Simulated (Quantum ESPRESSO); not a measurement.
# The Ni K edge of NiPt

NiPt, tetragonal, space group P4/mmm (No. 123), a = 2.710 Å and c = 3.578 Å. The absorbing Ni atom has eight Pt at 2.62 Å and four Ni at 2.71 Å as nearest neighbours. The Ni K edge was computed with LDA in Quantum ESPRESSO's XSpectra, from dipole transitions into the empty bands. One of the 16 atoms of the repeated cell carries a core hole, and the excited electron sits in the lowest empty state. The lines are broadened by a Lorentzian of 0.72 eV half width that widens to 1.75 eV at 25 eV.

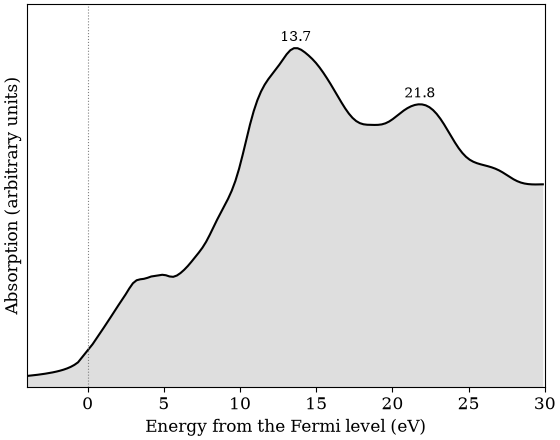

A K edge shows transitions from the 1s level into empty p states on the absorbing atom. The curve peaks 13.7 eV above the Fermi level; a further maximum stands at 21.8 eV. Half of the greatest height is reached at 8.6 eV. Quadrupole transitions into the 3d states, which add to the pre-edge, are left out. With holes 6.5 Å apart the shape may not be converged with the size of the cell. The run starts from one simple magnetic order, which needn't be the measured one. The structure is taken as given: this run doesn't tell whether it is the form that the compound takes at room conditions.

Run times and hardware (NiPt, cutoff 47 Ry), all on 4 MPI ranks of Arm Neoverse V2, shared host:

| program | run | level | atoms | k-mesh | core hole | wall time |
| --- | --- | --- | --- | --- | --- | --- |
| Quantum ESPRESSO's pw.x | SCF | LDA, spin-polarised | 2 | 10×10×8 | – | 16 s |
| Quantum ESPRESSO's pw.x | SCF | LDA, spin-polarised | 16 | 5×5×5 | XCH | 7.5 min |
| Quantum ESPRESSO's xspectra.x | absorption spectrum | LDA | 16 | 5×5×5 | XCH | 8.2 min |

Each time is that of one step. Some steps read the files of earlier runs, which need not all be listed here.

[This study's Quantum ESPRESSO runs used version 7.5.]
